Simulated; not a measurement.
**KTmO₃: density, localisation and related maps**

Input

```
crystal:
  lattice:
    - [4.4416431827, 0.0, 0.0]
    - [0.0, 4.4416431827, 0.0]
    - [0.0, 0.0, 4.4416431827]
  atoms:
    - { symbol: Tm, position: [0.5, 0.5, 0.5], spin: 2.0 }
    - { symbol: K, position: [0.0, 0.0, 0.0] }
    - { symbol: O, position: [0.0, 0.5, 0.5] }
    - { symbol: O, position: [0.5, 0.0, 0.5] }
    - { symbol: O, position: [0.5, 0.5, 0.0] }
hamiltonian:
  xc: pbe
  pseudopotentials: { kind: paw }
magnetization:
  spin_polarized: true
kpoints:
  mp_grid: { grid: [6, 6, 6] }
scf:
  occupations: { method: fermi_dirac, width: 0.05 }
output:
  forces: true
  stress: true
  eigenvalues: true
  write_density: true
  write_potential: true
  elf: true
  volumetric_format: npy
```

Command:

```sh
dft run input.yaml --threads 2 --pin off --max-ram 5120MiB --backend cpu --events-out ev --progress --plain --runs-dir out
```

Below, planes, directions and counts refer to the conventional cell (a = 4.44 Å, b = 4.44 Å, c = 4.44 Å, α = 90.00°, β = 90.00°, γ = 90.00°).

Space group Pm-3m; a structure from a database of computed crystals, not necessarily the ambient phase; computed pressure about −5 GPa in this cell; the SCF solution may not be the lowest one; no Hubbard U on the f states and no spin–orbit coupling; the program warned that an open shell was started evenly filled; spin-polarised.

Theory: the program Kohn-Sham DFT of a periodic cell, PBE, built-in PAW.

Core electrons are frozen (PAW), and the valence fields are smoothed inside the atomic spheres.

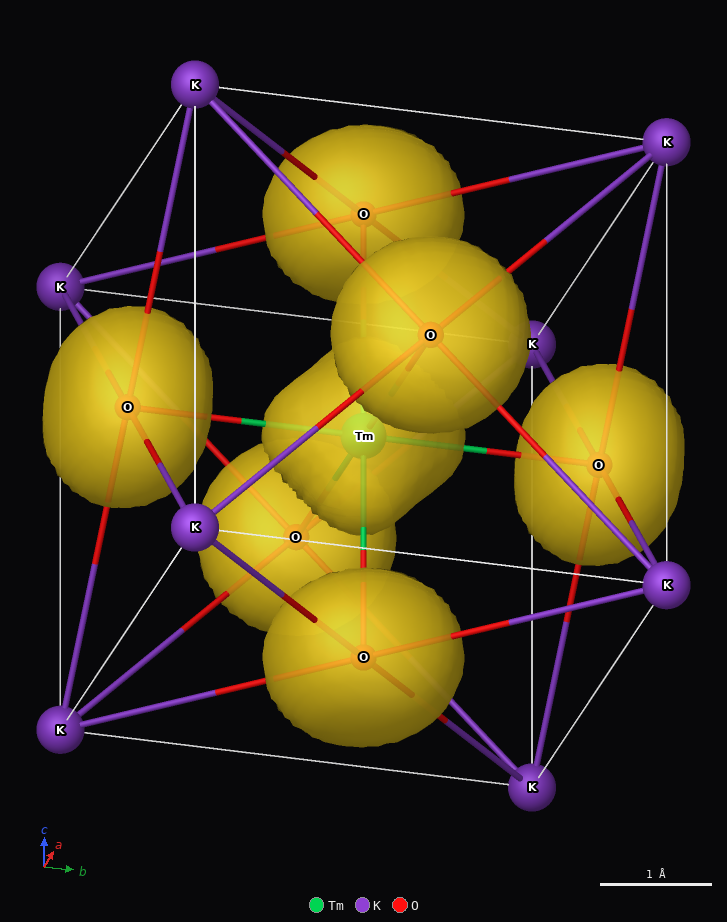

Figure 1. Isosurface of the spin density at +0.05 e/Å³ (yellow), seen at an oblique angle. Sticks mark near contacts.

Where is the spin, and how is it ordered?

Answer. The spin density sits on Tm: +2.0 μB; O: +0.6 μB (×3) in one cell of 5 atoms: parallel moments (a ferromagnetic arrangement) in this solution. The cell of the calculation (5 atoms) carries 4.0 μB of net spin moment.

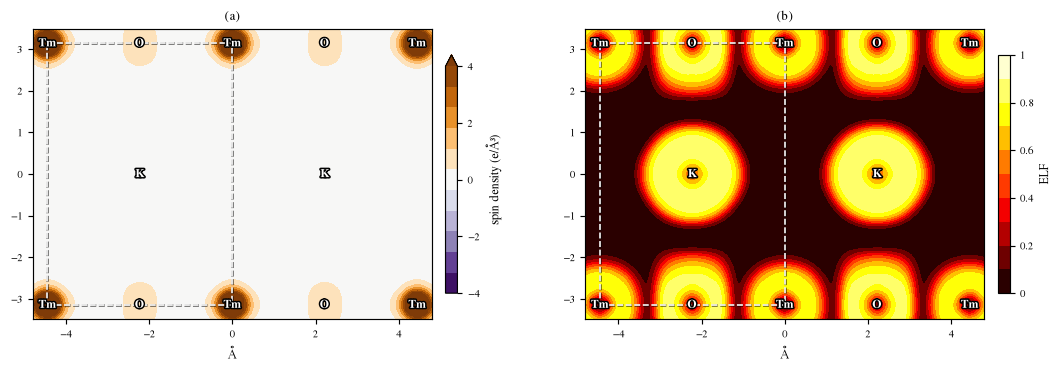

Figure 2. (a) magnetisation density (up minus down); (b) ELF on the (101̄) plane of the conventional cell.

Describe what can be read from this map.

Answer. The plane passes through Tm, K and O nuclei. Tm–O (2.22 Å): the ELF peaks at about 0.85 in the valence shell of O, 0.6 Å from its nucleus, and drops to about 0.15 between the two atoms; no shared electron pair shows on this line. K–O (3.14 Å): the ELF is about 0 at the midpoint: no localised pair shows between them. The features right at Tm and K lie inside the PAW spheres, where the map follows smoothed inner orbitals and isn't to be read closely.

The PBE single point behind this (5 atoms in its input) took 34 s of wall time on 2 threads of Intel Xeon at 2.5 GHz (Skylake/Cascade Lake), with a peak memory of 0.41 GiB. The host was shared, so the time is rough. The program was a development build.
